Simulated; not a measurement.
## B_i (4-fold void) (+1) in a 80-atom cell of MgB2C2 (Pnnm)

One charge state (+1) of a self-interstitial in MgB2C2 (Pnnm), run in a cell of 80 host atoms with 1 B put in.

Main program and level: unnamed code; plane-wave PAW DFT, LDA; relaxation and single points of a defect supercell at fixed charge in a uniform background.

### Step 1. The structure

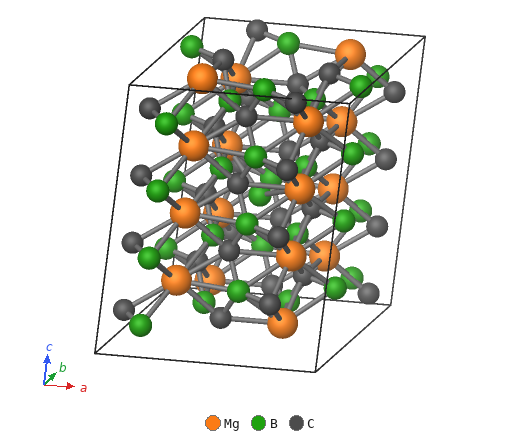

The cell as given, from a free direction (magnesium orange, boron green, carbon dark grey).

The cell holds 81 atoms: 16 Mg, 33 B and 32 C. Cell: a = 8.421 Å, b = 8.421 Å, c = 10.981 Å, α = 90.0°, β = 90.0°, γ = 66.0°. It derives from MgB2C2 (space group Pnnm). Nearest the centre at fractional (0.250, 0.750, 0.647): B81 at 0.00 Å, B69 at 2.04 Å, B71 at 2.04 Å, C54 at 2.04 Å, C56 at 2.04 Å, B49 at 2.35 Å, B51 at 2.35 Å, C77 at 2.48 Å. The cell carries charge +1.

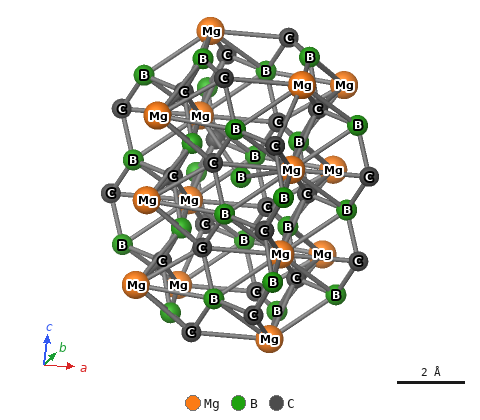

The atoms within 5 Å of the centre.

Structure file:

```xyz
81
Lattice="4.5840 7.0641 0.0000 -4.5840 7.0641 0.0000 0.0000 0.0000 10.9814" Properties=species:S:1:pos:R:3 pbc="T T T"
Mg   -2.2920    3.5321    1.3727
Mg    2.2920    3.5321    1.3727
Mg    0.0000    0.0000    0.0000
Mg    0.0000    7.0641    0.0000
B    -0.5270    5.1508    1.3727
B    -0.5270   12.2149    1.3727
B     0.5270    1.9133    1.3727
B     0.5270    8.9775    1.3727
B    -1.7649    8.6829    0.0000
B     2.8190    8.6829    0.0000
B    -2.8190    5.4454    0.0000
B     1.7649    5.4454    0.0000
C    -0.9923    1.5575    1.3727
C    -0.9923    8.6217    1.3727
C     0.9923    5.5066    1.3727
C     0.9923   12.5707    1.3727
C    -1.2996    5.0896    0.0000
C     3.2843    5.0896    0.0000
C    -3.2843    9.0387    0.0000
C     1.2996    9.0387    0.0000
Mg   -2.2920    3.5321    4.1180
Mg    2.2920    3.5321    4.1180
Mg    0.0000    0.0000    2.7454
Mg    0.0000    7.0641    2.7454
B    -0.5270    5.1508    4.1180
B    -0.5270   12.2149    4.1180
B     0.5270    1.9133    4.1180
B     0.5270    8.9775    4.1180
B    -1.7649    8.6829    2.7454
B     2.8190    8.6829    2.7454
B    -2.8190    5.4454    2.7454
B     1.7649    5.4454    2.7454
C    -0.9923    1.5575    4.1180
C    -0.9923    8.6217    4.1180
C     0.9923    5.5066    4.1180
C     0.9923   12.5707    4.1180
C    -1.2996    5.0896    2.7454
C     3.2843    5.0896    2.7454
C    -3.2843    9.0387    2.7454
C     1.2996    9.0387    2.7454
Mg   -2.2920    3.5321    6.8634
Mg    2.2920    3.5321    6.8634
Mg    0.0000    0.0000    5.4907
Mg    0.0000    7.0641    5.4907
B    -0.5270    5.1508    6.8634
B    -0.5270   12.2149    6.8634
B     0.5270    1.9133    6.8634
B     0.5270    8.9775    6.8634
B    -1.7649    8.6829    5.4907
B     2.8190    8.6829    5.4907
B    -2.8190    5.4454    5.4907
B     1.7649    5.4454    5.4907
C    -0.9923    1.5575    6.8634
C    -0.9923    8.6217    6.8634
C     0.9923    5.5066    6.8634
C     0.9923   12.5707    6.8634
C    -1.2996    5.0896    5.4907
C     3.2843    5.0896    5.4907
C    -3.2843    9.0387    5.4907
C     1.2996    9.0387    5.4907
Mg   -2.2920    3.5321    9.6087
Mg    2.2920    3.5321    9.6087
Mg    0.0000    0.0000    8.2361
Mg    0.0000    7.0641    8.2361
B    -0.5270    5.1508    9.6087
B    -0.5270   12.2149    9.6087
B     0.5270    1.9133    9.6087
B     0.5270    8.9775    9.6087
B    -1.7649    8.6829    8.2361
B     2.8190    8.6829    8.2361
B    -2.8190    5.4454    8.2361
B     1.7649    5.4454    8.2361
C    -0.9923    1.5575    9.6087
C    -0.9923    8.6217    9.6087
C     0.9923    5.5066    9.6087
C     0.9923   12.5707    9.6087
C    -1.2996    5.0896    8.2361
C     3.2843    5.0896    8.2361
C    -3.2843    9.0387    8.2361
C     1.2996    9.0387    8.2361
B    -2.2920    7.0641    7.1078
```

Known beforehand: the electronic dielectric constant, (10.44, 6.47, 9.40), and the static one, (15.65, 10.18, 13.20), computed on the host (DFPT, LDA).

The cell's shortest repeat is 8.4 Å.

### Step 2. Geometry, LDA

Each atom starts 0.08 Å or so off its site in a random direction: a symmetric start keeps its symmetry, and would miss off-centre moves and Jahn–Teller distortions. Forces are taken at one point at (¼, ¼, ¼). The cell holds 1 electron fewer than the neutral one, with a uniform background that keeps it neutral on the whole.

qp1.relax/input.yaml

```yaml
crystal:
  lattice:
    - [4.58395364, 7.06414118, 0.0]
    - [-4.58395364, 7.06414118, 0.0]
    - [0.0, 0.0, 2.74535537]
  atoms:
    - { symbol: Mg, position: [0.0, 0.5, 0.5] }
    - { symbol: Mg, position: [0.5, 0.0, 0.5] }
    - { symbol: Mg, position: [0.0, 0.0, 0.0] }
    - { symbol: Mg, position: [0.5, 0.5, 0.0] }
    - { symbol: B, position: [0.30708737, 0.42206067, 0.5] }
    - { symbol: B, position: [0.80708737, 0.92206067, 0.5] }
    - { symbol: B, position: [0.19291263, 0.07793933, 0.5] }
    - { symbol: B, position: [0.69291263, 0.57793933, 0.5] }
    - { symbol: B, position: [0.42206067, 0.80708737, 0.0] }
    - { symbol: B, position: [0.92206067, 0.30708737, 0.0] }
    - { symbol: B, position: [0.07793933, 0.69291263, 0.0] }
    - { symbol: B, position: [0.57793933, 0.19291263, 0.0] }
    - { symbol: C, position: [0.00200226, 0.21848368, 0.5] }
    - { symbol: C, position: [0.50200226, 0.71848368, 0.5] }
    - { symbol: C, position: [0.49799774, 0.28151632, 0.5] }
    - { symbol: C, position: [0.99799774, 0.78151632, 0.5] }
    - { symbol: C, position: [0.21848368, 0.50200226, 0.0] }
    - { symbol: C, position: [0.71848368, 0.00200226, 0.0] }
    - { symbol: C, position: [0.28151632, 0.99799774, 0.0] }
    - { symbol: C, position: [0.78151632, 0.49799774, 0.0] }
  supercell: [1, 1, 4]
  defects: [{ interstitial: { symbol: B, position: [0.25, 0.75, 0.647256] } }]
total_charge: 1
basis:
  ecutwfc: 420
  xc_grid: 2
hamiltonian:
  xc: lda
kpoints:
  mp_grid: { grid: [1, 1, 1], shift: [0.25, 0.25, 0.25] }
scf:
  occupations: { method: fixed }
  max_iter: 80
output:
  forces: true
  charged_corrections: { epsilon: [10.44, 6.47, 9.4], static_epsilon: [15.65, 10.18, 13.2] }
relax:
  f_tol: 0.02
  max_steps: 80
  random_displacement: { amplitude: 0.08, seed: 6106 }
checkpoint:
  write: "../qp1.relax.run"
  compress: false
  write_wavefunctions: true
  write_every: 100000
```

Run with:

```sh
> dft run input.yaml --threads 4 --pin off --max-ram 6594MiB --backend cpu --events-out ev --progress --plain --runs-dir out
```

Numbers of over 12 decimals in the logs are rounded to 6 here.

Output:

```text
[... repeated set-up lines and file paths are left out, and long positions are rounded to six places ...]
Engine: dft, aarch64-unknown-linux-gnu
Pseudopotentials: kind: paw
Pseudopotential: Mg, paw, valence charge 10, recommended cutoff 420 eV (normal), Mg.paw
Pseudopotential: B, paw, valence charge 3, recommended cutoff 420 eV (normal), B.paw
Pseudopotential: C, paw, valence charge 4, recommended cutoff 420 eV (normal), C.paw
Functional definition: SPW92
  exchange = slater_x
  correlation = pw_c
Crystal: 81 atoms, lattice volume = 711.194 Å³
Basis set: ecut = 420 eV, 13849 PW (Γ), exchange–correlation on 120×120×150 points (8 copies of the dense FFT grid, shifted against one another)
Bands: 274, of which v1, the nominal top of the filled ones, is band 193 counted from 1 (192 counted from 0)
Symmetry: 1 space group operations
k-points: 1
Non-local potential: Mg, projectors of the file, l = 0: 3, l = 1: 2, l = 2: 1
Non-local potential: B, projectors of the file, l = 0: 2, l = 1: 2, l = 2: 1
Non-local potential: C, projectors of the file, l = 0: 2, l = 1: 2, l = 2: 1
PAW form: soft (Blöchl's): semilocal exchange-correlation on the pseudo side does not see the compensation charge
PAW frozen core: Mg, regenerated for the run's functional, and the local potential with it (the file was generated under x = pbe(κ = 0.804, μ = 0.219515), c = pbe(β = 0.066725))
PAW frozen core: B, regenerated for the run's functional, and the local potential with it (the file was generated under x = pbe(κ = 0.804, μ = 0.219515), c = pbe(β = 0.066725))
PAW frozen core: C, regenerated for the run's functional, and the local potential with it (the file was generated under x = pbe(κ = 0.804, μ = 0.219515), c = pbe(β = 0.066725))
PAW one-centre angular grid: Mg, 110 points (default); XC on 64 Gauss nodes
PAW one-centre angular grid: B, 110 points (default); XC on 64 Gauss nodes
PAW one-centre angular grid: C, 110 points (default); XC on 64 Gauss nodes
Initial density: superposition of atomic densities (neutral atoms scaled as one to the charged cell's electrons: chi_scale 0, normalization atom), corrected by the library's trained network
Initial wavefunctions: pseudopotential atomic-orbital guess
Functional: x = slater, c = lda
SCF iter   1: F=—  HF=-43154.899178 eV  |F-HF|=—  |Δ(HF+E_count)|=         —  Δρ=9.86e-3  dr2=9.21e-1  ethr=1.77e-3  ⟨swp⟩=5.0  Hψ=842  notcnv=0  defer=77
preconditioner: auto → Resta (q_TF=auto, 2.464 Å⁻¹)  ε∞=4.3  [insulator: Δε(μ)=0.269 eV  Ē_g=12.390 eV  n_scr=190 (ndim 8)  ℏωp=22.4 eV  f_vac=0.003  ε∞_Penn≈4.3]
SCF iter   2: F=—  HF=-43154.705377 eV  |F-HF|=—  |Δ(HF+E_count)|=   1.94e-1  Δρ=5.31e-3  dr2=2.08e-1  ethr=2.39e-4  ⟨swp⟩=2.0  Hψ=286  notcnv=0  defer=79
SCF iter   3: F=—  HF=-43154.662921 eV  |F-HF|=—  |Δ(HF+E_count)|=   4.25e-2  Δρ=3.03e-3  dr2=1.10e-1  ethr=5.38e-5  ⟨swp⟩=2.0  Hψ=235  notcnv=0  defer=79
SCF iter   4: F=—  HF=-43154.645873 eV  |F-HF|=—  |Δ(HF+E_count)|=   1.70e-2  Δρ=1.66e-3  dr2=4.39e-2  ethr=2.86e-5  ⟨swp⟩=2.0  Hψ=280  notcnv=0  defer=79
SCF iter   5: F=—  HF=-43154.640747 eV  |F-HF|=—  |Δ(HF+E_count)|=   5.13e-3  Δρ=2.86e-4  dr2=7.15e-4  ethr=1.14e-5  ⟨swp⟩=2.0  Hψ=214  notcnv=0  defer=79
SCF iter   6: F=—  HF=-43154.640705 eV  |F-HF|=—  |Δ(HF+E_count)|=   4.14e-5  Δρ=1.07e-4  dr2=9.55e-5  ethr=1.85e-7  ⟨swp⟩=2.0  Hψ=371  notcnv=0  defer=75
SCF iter   7: F=—  HF=-43154.640696 eV  |F-HF|=—  |Δ(HF+E_count)|=   9.74e-6  Δρ=3.19e-5  dr2=1.29e-5  ethr=2.47e-8  ⟨swp⟩=2.0  Hψ=323  notcnv=0  defer=76
SCF iter   8: F=-43154.640693 eV  HF=-43154.640694 eV  |F-HF|=7.97e-7  |Δ(HF+E_count)|=   1.76e-6  Δρ=1.04e-5  dr2=1.37e-6  ethr=2.59e-9  ⟨swp⟩=3.0  Hψ=664  notcnv=0
SCF 1 converged in 8 iterations: F = -43154.640693 eV  dr2 = 1.37e-6
  greatest PAW one-centre occupation: 1.000 electrons in one spin orbital (limit 2), on the Mg atom at site 20 (counted from 0), in its partial waves of l = 1
relax step   1: F+E_penalty+E_count = -43154.64069319 eV  Δ(F+E_penalty+E_count) = +0.000e0 eV  max|allowed force component| = 4.232e0 eV/Å  Δτ_max = 0.0000 Å  (8 SCF iters, dr2 threshold 1.00e-5 eV, accepted)
[... the SCF cycles and remarks between the steps are left out from here to the last step ...]
relax step   2: F+E_penalty+E_count = -43159.49839109 eV  Δ(F+E_penalty+E_count) = -4.858e0 eV  max|allowed force component| = 1.987e0 eV/Å  Δτ_max = 0.0994 Å  (6 SCF iters, dr2 threshold 1.00e-4 eV, accepted)
relax step   3: F+E_penalty+E_count = -43161.24986046 eV  Δ(F+E_penalty+E_count) = -1.751e0 eV  max|allowed force component| = 8.390e-1 eV/Å  Δτ_max = 0.2000 Å  (6 SCF iters, dr2 threshold 1.00e-4 eV, accepted)
relax step   4: F+E_penalty+E_count = -43161.48162933 eV  Δ(F+E_penalty+E_count) = -2.318e-1 eV  max|allowed force component| = 1.318e0 eV/Å  Δτ_max = 0.1387 Å  (6 SCF iters, dr2 threshold 1.00e-4 eV, accepted)
relax step   5: F+E_penalty+E_count = -43161.75453170 eV  Δ(F+E_penalty+E_count) = -2.729e-1 eV  max|allowed force component| = 4.860e-1 eV/Å  Δτ_max = 0.2000 Å  (5 SCF iters, dr2 threshold 1.00e-4 eV, accepted)
relax step   6: F+E_penalty+E_count = -43161.85429593 eV  Δ(F+E_penalty+E_count) = -9.976e-2 eV  max|allowed force component| = 1.455e0 eV/Å  Δτ_max = 0.1953 Å  (6 SCF iters, dr2 threshold 3.21e-5 eV, accepted)
relax step   7: F+E_penalty+E_count = -43162.14926079 eV  Δ(F+E_penalty+E_count) = -2.950e-1 eV  max|allowed force component| = 1.078e0 eV/Å  Δτ_max = 0.2000 Å  (5 SCF iters, dr2 threshold 1.00e-4 eV, accepted)
relax step   8: F+E_penalty+E_count = -43162.32030501 eV  Δ(F+E_penalty+E_count) = -1.710e-1 eV  max|allowed force component| = 6.703e-1 eV/Å  Δτ_max = 0.0744 Å  (5 SCF iters, dr2 threshold 1.00e-4 eV, accepted)
relax step   9: F+E_penalty+E_count = -43162.45107722 eV  Δ(F+E_penalty+E_count) = -1.308e-1 eV  max|allowed force component| = 6.711e-1 eV/Å  Δτ_max = 0.1491 Å  (5 SCF iters, dr2 threshold 1.00e-4 eV, accepted)
relax step  10: F+E_penalty+E_count = -43162.48583002 eV  Δ(F+E_penalty+E_count) = -3.475e-2 eV  max|allowed force component| = 6.700e-1 eV/Å  Δτ_max = 0.2000 Å  (5 SCF iters, dr2 threshold 1.00e-4 eV, accepted)
relax step  11: F+E_penalty+E_count = -43162.56520685 eV  Δ(F+E_penalty+E_count) = -7.938e-2 eV  max|allowed force component| = 4.034e-1 eV/Å  Δτ_max = 0.0683 Å  (5 SCF iters, dr2 threshold 1.00e-4 eV, accepted)
relax step  12: F+E_penalty+E_count = -43162.56215330 eV  Δ(F+E_penalty+E_count) = +3.054e-3 eV  max|allowed force component| = 7.542e-1 eV/Å  Δτ_max = 0.2000 Å  (5 SCF iters, dr2 threshold 5.90e-5 eV, rejected (line search))
relax step  13: F+E_penalty+E_count = -43162.62133513 eV  Δ(F+E_penalty+E_count) = -5.613e-2 eV  max|allowed force component| = 2.045e-1 eV/Å  Δτ_max = 0.0961 Å  (8 SCF iters, accepted)
relax step  14: F+E_penalty+E_count = -43162.66720615 eV  Δ(F+E_penalty+E_count) = -4.587e-2 eV  max|allowed force component| = 2.140e-1 eV/Å  Δτ_max = 0.1000 Å  (5 SCF iters, dr2 threshold 1.08e-5 eV, accepted)
relax step  15: F+E_penalty+E_count = -43162.68150619 eV  Δ(F+E_penalty+E_count) = -1.430e-2 eV  max|allowed force component| = 4.208e-1 eV/Å  Δτ_max = 0.1462 Å  (6 SCF iters, dr2 threshold 1.18e-5 eV, accepted)
relax step  16: F+E_penalty+E_count = -43162.65934649 eV  Δ(F+E_penalty+E_count) = +2.216e-2 eV  max|allowed force component| = 3.982e-1 eV/Å  Δτ_max = 0.2000 Å  (5 SCF iters, dr2 threshold 1.00e-4 eV, rejected (line search))
relax step  17: F+E_penalty+E_count = -43162.71307925 eV  Δ(F+E_penalty+E_count) = -3.157e-2 eV  max|allowed force component| = 1.651e-1 eV/Å  Δτ_max = 0.0759 Å  (7 SCF iters, accepted)
relax step  18: F+E_penalty+E_count = -43162.71307019 eV  Δ(F+E_penalty+E_count) = +9.062e-6 eV  max|allowed force component| = 1.350e-1 eV/Å  Δτ_max = 0.0275 Å  (5 SCF iters, dr2 threshold 4.20e-6 eV, rejected (line search))
relax step  19: F+E_penalty+E_count = -43162.71818080 eV  Δ(F+E_penalty+E_count) = -5.102e-3 eV  max|allowed force component| = 3.678e-2 eV/Å  Δτ_max = 0.0137 Å  (6 SCF iters, accepted)
SCF iter   1: F=—  HF=-43162.719012 eV  |F-HF|=—  |Δ(HF+E_count)|=         —  Δρ=4.23e-4  dr2=1.18e-3  ethr=2.56e-6  ⟨swp⟩=4.0  Hψ=472  notcnv=0  defer=79
SCF iter   2: F=—  HF=-43162.718687 eV  |F-HF|=—  |Δ(HF+E_count)|=   3.26e-4  Δρ=2.00e-4  dr2=2.15e-4  ethr=3.05e-7  ⟨swp⟩=3.0  Hψ=411  notcnv=0  defer=78
SCF iter   3: F=—  HF=-43162.718630 eV  |F-HF|=—  |Δ(HF+E_count)|=   5.70e-5  Δρ=3.39e-5  dr2=7.20e-6  ethr=5.57e-8  ⟨swp⟩=2.0  Hψ=326  notcnv=0  defer=77
SCF iter   4: F=—  HF=-43162.718619 eV  |F-HF|=—  |Δ(HF+E_count)|=   1.11e-5  Δρ=9.03e-6  dr2=5.00e-7  ethr=1.87e-9  ⟨swp⟩=2.0  Hψ=368  notcnv=0  defer=77
SCF iter   5: F=-43162.718619 eV  HF=-43162.718619 eV  |F-HF|=3.72e-8  |Δ(HF+E_count)|=   3.40e-8  Δρ=2.37e-6  dr2=6.24e-8  ethr=2.59e-11  ⟨swp⟩=4.0  Hψ=835  notcnv=0
SCF 20 converged in 5 iterations: F = -43162.718619 eV  dr2 = 6.24e-8
relax step  20: F+E_penalty+E_count = -43162.71861852 eV  Δ(F+E_penalty+E_count) = -4.377e-4 eV  max|allowed force component| = 1.573e-2 eV/Å  Δτ_max = 0.0047 Å  (5 SCF iters, accepted)
NSCF: frozen V_eff on 1 k-points
the band table was solved once a step of the walk had ended and its energy, with any forces and stress, was formed, with the checks that follow a solve (1312 applications of the Hamiltonian). They found nothing against the state; [...]
SCF converged after 5 iterations
Free energy (F): -43162.718619 eV
Harris-Foulkes:  -43162.718619 eV  (|F-HF|=3.72e-8)
Internal energy: -43162.718619 eV  (E = F + TS)
E sigma→0 (E₀):  -43162.718619 eV
Fermi energy:    8.465727 eV
--- Per-component energies (eV) ---
  E_band       = -4755.494074
  E_kinetic    = 5799.989765
  E_local      = -29717.959934  (includes V_loc(G=0)·N_el)
  E_nonlocal   = 2836.766770
  E_hartree    = 10452.106577
  E_xc         = -3075.847503
  E_vxc        = -3796.669250  (∫ρ·V_xc dr)
  E_paw        = -9662.426906  (= ΣΔE_a)
  E_vpaw       = -781.833063  (= ΣTr[D̂ρ^β])
  E_aug_tail   = 0.000245  (compensation charges beyond the density's cutoff)
  E_ewald      = -19801.278474
  E_core_change = 5.930841  (= ΣΔE_core)
  E_smearing   = -0.000000  (= −TS)
  E_closure    = -0.000000  (closes the sum)
  E_deformation_potential = 17.292235  (in the stress; not in F)
  Σ components = -43162.718619   (vs F -43162.718619, Δ=0.00e0)
--- Forces (eV/Å), atoms counted from 1 ---
  atom   1  Mg    -0.00095795     0.00138261     0.00212335
  atom   2  Mg     0.00403708    -0.00073624     0.00052593
  [... 46 atoms left out ...]
  atom  49  B      0.00766406     0.00437704     0.00240404
  [... 1 atom left out ...]
  atom  51  B     -0.00477362    -0.00581486     0.00028980
  [... 2 atoms left out ...]
  atom  54  C     -0.00642557    -0.00289192    -0.00010807
  [... 1 atom left out ...]
  atom  56  C     -0.00464687     0.00594244    -0.00726197
  [... 7 atoms left out ...]
  atom  64  Mg     0.00029486     0.00305071    -0.00289013
  [... 4 atoms left out ...]
  atom  69  B     -0.00073418    -0.00294385    -0.00515166
  [... 1 atom left out ...]
  atom  71  B      0.00364455     0.01021024    -0.01572800
  [... 5 atoms left out ...]
  atom  77  C     -0.00833036     0.00804190     0.00346675
  [... 1 atom left out ...]
  atom  79  C      0.00829281     0.00604405    -0.01131905
  [... 1 atom left out ...]
  atom  81  B      0.00510847    -0.01435306    -0.00197045
  max |Σ_I F_I| component: 1.04e-4 eV/Å
--- Charged-cell corrections in eV (Makov–Payne, q = +1.000 e, ε = [15.650, 10.180, 13.200]) ---
  F (periodic)     = -43162.718619  (uncorrected; the corrections below are reported, never added to it)
  E_corr1          = +0.174635  (monopole, q²α_M/2ε̄L, of the cell on which ε is isotropic)
  F Makov-Payne    = -43162.543984  (F + E_corr1; no measured alignment; for a localised charge, not one spread in a band: unchecked)
  no potential alignment in this run, which stands beside a crystal: run the host's input off dft write-host-input, and read the two finished runs by dft place-levels (neither reads a slab, a wire or a sheet, whose cell leaves a vacuum)
--- Band table (eV) ---
  k-point 0: bands = ["-66.3451", "-66.3378", "-66.2597", "-66.2100", [... 266 left out ...] "17.6702", "17.6896", "17.7673", "17.8030"]
--- Relaxed structure (20 steps of the walk, 17 accepted, 0 SCFs on fresh bases) ---
  F+E_penalty+E_count = -43162.71861852 eV   max|allowed force component| = 1.573e-2 eV/Å
  atoms:
    - { symbol: Mg, position: [0.002393, 0.502572, 0.124812] }
    - { symbol: Mg, position: [0.502093, -0.006786, 0.124039] }
    [... 46 atoms left out ...]
    - { symbol: B, position: [0.416288, 0.805755, 0.495821] }
    [... 1 atom left out ...]
    - { symbol: B, position: [0.100589, 0.697590, 0.498325] }
    [... 2 atoms left out ...]
    - { symbol: C, position: [0.496348, 0.713898, 0.620898] }
    [... 1 atom left out ...]
    - { symbol: C, position: [1.034069, 0.805133, 0.628113] }
    [... 7 atoms left out ...]
    - { symbol: Mg, position: [0.509022, 0.485252, 0.750659] }
    [... 4 atoms left out ...]
    - { symbol: B, position: [0.405641, 0.788627, 0.747967] }
    [... 1 atom left out ...]
    - { symbol: B, position: [0.110496, 0.690426, 0.758662] }
    [... 5 atoms left out ...]
    - { symbol: C, position: [0.225878, 0.487853, 0.750610] }
    [... 1 atom left out ...]
    - { symbol: C, position: [0.254318, 0.983606, 0.743416] }
    [... 1 atom left out ...]
    - { symbol: B, position: [0.190961, 0.832654, 0.700837] }
```

Wall time 2.6 min (4 threads of Arm Neoverse V1, shared host); peak memory 1.3 GiB; 9.5 min of CPU time.

[end of part 1 of 3]

[Logs are printed without paths, hosts, clocks, repeated set-up lines and the standing remarks that a program may print on its own settings, such as how far it seeks lower states.]

[Hosts, paths, dates, database ids (printed as entryN), source tags and the programs' standing remarks are cut or masked in the printed files.]

[A defect's name tells the site on which it was built; relaxed atoms can leave that site.]

[For some hosts the program warned that the k-mesh of the response run may be too coarse for force constants and the static dielectric constant; such warnings are not shown here.]
